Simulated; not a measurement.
# GaH6NO3: reading failed and doubtful runs

Aim: try 3 inputs for GaH6NO3 as typed, read how each ends, and find what has to change.

Program: an electronic-structure code, Gaussian basis. Level of theory: the settings change from run to run. These are calculated values, not measurements.

### 1 The molecule

The structure was relaxed beforehand with PBE0-D4 in a triple-zeta def2 set.

SMILES `[NH3+][Ga-]([OH])([OH])[OH]`, 11 atoms, charge 0, spin multiplicity 1.

Atoms are counted from 1 here; the program's logs count them from 0.

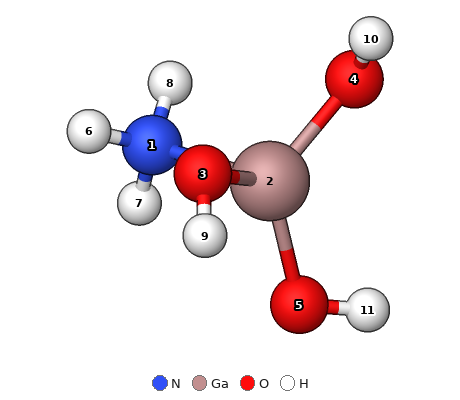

The geometry (nitrogen blue, gallium pink, oxygen red, hydrogen white); atoms are numbered from 1 in the order of the file.

### 2 Input 1

in.yaml

```yaml
crystal:
  periodic: [false, false, false]
  atoms:
    - {symbol: N, position_ang: [-2.733633, 1.233387, 1.395285]}
    - {symbol: Ga, position_ang: [1.024730, -0.425244, -0.592278]}
    - {symbol: O, position_ang: [3.536549, 0.408945, 2.441095]}
    - {symbol: O, position_ang: [1.156547, 1.783889, -3.695533]}
    - {symbol: O, position_ang: [-0.187852, -4.236667, -0.965040]}
    - {symbol: H, position_ang: [-2.214095, 1.898621, 3.469563]}
    - {symbol: H, position_ang: [-4.352505, -0.425991, 1.769275]}
    - {symbol: H, position_ang: [-3.649012, 2.825500, 0.146479]}
    - {symbol: H, position_ang: [4.552172, -1.451572, 3.053782]}
    - {symbol: H, position_ang: [3.004387, 2.872931, -3.927406]}
    - {symbol: H, position_ang: [-0.145164, -4.887611, -3.071456]}
basis:
  gaussian: {orbitals: cc-pVTZ-DK}
total_charge: 1
magnetization: {spin_polarized: true, initial_magnetization: 1}
hamiltonian: {xc: {name: BHLYP}}
scf: {lower_state_search: off}
output: {forces: true}
```

Started as:

```console
$ dft run in.yaml --threads 4 --pin off --events-out ev --progress --plain --max-ram 10444MiB
```

The program printed (excerpt; [...] marks lines left out):

```text
Functional definition: BHLYP
  name "BHLYP"
  cite "Becke, J. Chem. Phys. 98, 1372 (1993) doi:10.1063/1.464304"
  cite "Becke, Phys. Rev. A 38, 3098 (1988) doi:10.1103/PhysRevA.38.3098"
  cite "Lee, Yang & Parr, Phys. Rev. B 37, 785 (1988) doi:10.1103/PhysRevB.37.785"
[...]
1582 factors; their error is unknown
[...]
mean field -60589.17468292 eV, -2226.6111007797 hartree, gradient 2.9e-6 eV, S^2 6.928249; 0 other end points of the search recorded, 0 dependent functions left out
[...]
reference -60589.17505264 eV, -2226.6111143666 hartree; 34, 33 occupied and 213, 214 virtual orbitals, 1582 factors
Total energy: -60589.17505264 eV, -2226.6111143666 hartree
Relativity: scalar
Atom 0 at    -2.733633     1.233387     1.395285 Å, force    -0.337662     0.255465     0.220469 eV/Å
Atom 1 at     1.024730    -0.425244    -0.592278 Å, force     0.013237     0.011037    -0.027316 eV/Å
Atom 2 at     3.536549     0.408945     2.441095 Å, force     0.230794    -0.560885     0.100253 eV/Å
Atom 3 at     1.156547     1.783889    -3.695533 Å, force     0.837373     0.421301    -0.001208 eV/Å
Atom 4 at    -0.187852    -4.236667    -0.965040 Å, force     0.042222    -0.096654    -0.604308 eV/Å
Atom 5 at    -2.214095     1.898621     3.469563 Å, force    -0.144635    -0.155933    -0.521588 eV/Å
Atom 6 at    -4.352505    -0.425991     1.769275 Å, force     0.283000     0.305300    -0.064879 eV/Å
Atom 7 at    -3.649012     2.825500     0.146479 Å, force     0.233096    -0.418991     0.348277 eV/Å
Atom 8 at     4.552172    -1.451572     3.053782 Å, force    -0.301225     0.541486    -0.184235 eV/Å
Atom 9 at     3.004387     2.872931    -3.927406 Å, force    -0.846815    -0.504194     0.114246 eV/Å
Atom 10 at    -0.145164    -4.887611    -3.071456 Å, force    -0.009386     0.202069     0.620288 eV/Å
Dipole moment:     0.516708    -0.138897    -0.312266 e Å
Checks for a lower state left out: stability, starts, cluster_reference, orbital_swaps, neighbouring_geometries, increment
```

Run time: 7.5 s. Hardware: 4 threads of Intel Xeon 6975P-C, shared host; peak memory 0.79 GiB.

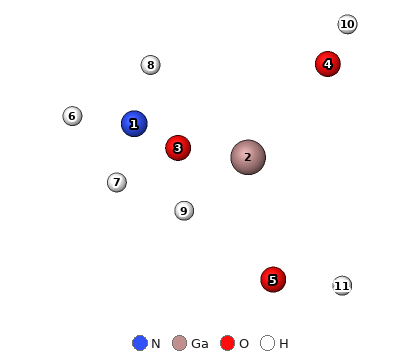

The geometry of this input.

What is wrong: It ended without an error, which proves nothing about the input. The geometry is stretched to more than twice its size. The shortest distance is 2.16 Å (O4–H10), against 0.96 Å in the relaxed molecule. It also asks for charge 1 and multiplicity 2, another species or state than the molecule above. Its coordinates are also moved off the relaxed structure (shortest distance 2.16 Å, against 0.96 Å), and have to be restored too. Its energy is no property of the relaxed molecule. To mend it, use the relaxed coordinates, and set charge and spin to those of the species named.

### 3 Input 2

in.yaml

```yaml
crystal:
  periodic: [false, false, false]
  atoms:
    - {symbol: N, position_ang: [-2.747413, 1.229268, 1.451499]}
    - {symbol: Ga, position_ang: [1.025318, -0.466153, -0.527544]}
    - {symbol: O, position_ang: [3.629975, 0.265472, 2.394643]}
    - {symbol: O, position_ang: [1.143055, 1.883000, -3.740861]}
    - {symbol: O, position_ang: [-0.188375, -4.225858, -1.028011]}
    - {symbol: H, position_ang: [-2.234347, 2.055868, 3.458872]}
    - {symbol: H, position_ang: [-4.261602, -0.391994, 1.686105]}
    - {symbol: H, position_ang: [-3.596627, 2.853392, 0.179803]}
    - {symbol: H, position_ang: [4.580406, -1.483100, 3.090962]}
    - {symbol: H, position_ang: [2.935116, 2.986276, -3.873159]}
    - {symbol: H, position_ang: [-0.141847, -4.831789, -3.046989]}
basis:
  gaussian: {orbitals: cc-pVDZ}
total_charge: 1
magnetization: {spin_polarized: true, initial_magnetization: 1}
hamiltonian: {xc: {name: wB97}}
```

The command is unchanged.

The program printed (excerpt; [...] marks lines left out):

```text
Functional definition: wB97
  name "wB97"
  cite "Chai & Head-Gordon, J. Chem. Phys. 128, 084106 (2008) doi:10.1063/1.2834918"
  cite "Becke, J. Chem. Phys. 107, 8554 (1997) doi:10.1063/1.475007"
[...]
  # The coefficients of nought are those of the uniform gas.
[...]
      + integral(e_c_pw_opposite_spin*poly(b97_u_opposite, 1, cos1, cos2, cos3, cos4))
1329 factors; their error is unknown
404 factors; integrals over basis functions are off by at most 3.9e-5 eV
[...]
mean field -60069.54629881 eV, -2207.5151098805 hartree, gradient 9.1e-6 eV, S^2 6.797777; 8 other end points of the search recorded, 0 dependent functions left out
reference -60069.54629960 eV, -2207.5151099094 hartree; 34, 33 occupied and 79, 80 virtual orbitals, 1329 factors
Total energy: -60069.54629960 eV, -2207.5151099094 hartree
```

Run time: 28 s. Hardware: 4 threads of Intel Xeon 6975P-C, shared host.

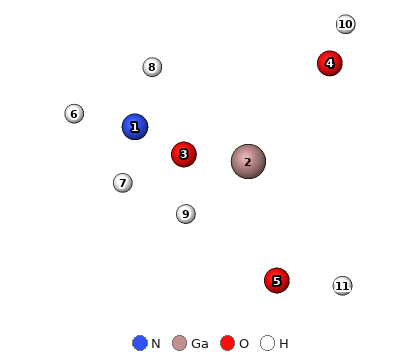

The geometry of this input.

What is wrong: It ended without an error, which proves nothing about the input. The geometry is stretched to more than twice its size. The shortest distance is 2.11 Å (O5–H11), against 0.96 Å in the relaxed molecule. It also asks for charge 1 and multiplicity 2, another species or state than the molecule above. Its energy is no property of the relaxed molecule. Cure: use the relaxed coordinates, and set charge and spin to those of the species named.

### 4 Input 3

in.yaml

```yaml
crystal:
  periodic: [false, false, false]
  atoms:
    - {symbol: N, position_ang: [-1.248824, 0.558758, 0.659772]}
    - {symbol: Ga, position_ang: [0.466053, -0.211888, -0.239793]}
    - {symbol: O, position_ang: [1.649989, 0.120669, 1.088474]}
    - {symbol: O, position_ang: [0.519570, 0.855909, -1.700392]}
    - {symbol: O, position_ang: [-0.085625, -1.920845, -0.467278]}
    - {symbol: H, position_ang: [-1.015612, 0.934486, 1.572215]}
    - {symbol: H, position_ang: [-1.937092, -0.178179, 0.766411]}
    - {symbol: H, position_ang: [-1.634831, 1.296996, 0.081729]}
    - {symbol: H, position_ang: [2.082003, -0.674136, 1.404983]}
    - {symbol: H, position_ang: [1.334144, 1.357398, -1.760527]}
    - {symbol: H, position_ang: [-0.064476, -2.196268, -1.384995]}
basis:
  gaussian: {orbitals: def2-SVP, final_grid: {core_spheres: 20, valence_spheres: 16, degree: 47}}
hamiltonian: {xc: {name: PBE-QIDH}}
outputs: {forces: true}
```

Same command.

The program printed:

```text
Error: YAML parse error: error: line 18 column 1: unknown field `outputs`, expected one of crystal, accuracy, basis, kpoints, hamiltonian, magnetization, projection, total_charge, correlation, batch, efield, external_charges, scf, relax, neb, saddle, md, ramp, phonons, dielectric, real_time, elastic, magnetic_configurations, gw, evaluate, workflow, output, checkpoint, execution
  --> <input>:18:1
   |
16 |   gaussian: {orbitals: def2-SVP, final_grid: {core_spheres: 20, v…
17 | hamiltonian: {xc: {name: PBE-QIDH}}
18 | outputs: {forces: true}
   | ^ unknown field `outputs`, expected one of crystal, accuracy, basis, kpoints, hamiltonian, magnetization, projection, total_charge, correlation, batch, efield, external_charges, scf, relax, neb, saddle, md, ramp, phonons, dielectric, real_time, elastic, magnetic_configurations, gw, evaluate, workflow, output, checkpoint, execution
```

Wall time 0.05 s (4 threads of Intel Xeon 6975P-C, shared host).

What is wrong: The program refused the input. The input holds a key that doesn't belong there. Cure: remove the key, or spell it as the input reference has it.

### 5 Summary

| input | level | ended | cause | time |
| --- | --- | --- | --- | --- |
| 1 | BHLYP/cc-pVTZ-DK | converged | the geometry is stretched to more than twice its size | 7.5 s |
| 2 | wB97/cc-pVDZ | converged | the geometry is stretched to more than twice its size | 28 s |
| 3 | PBE-QIDH/def2-SVP | refused | the input holds a key that doesn't belong there | 0.05 s |

2 converged, 1 refused. A refusal costs next to no computing time. The dangerous case is the input that converges on a wrong geometry, charge, spin, basis or grid: often only a look at the input shows it.
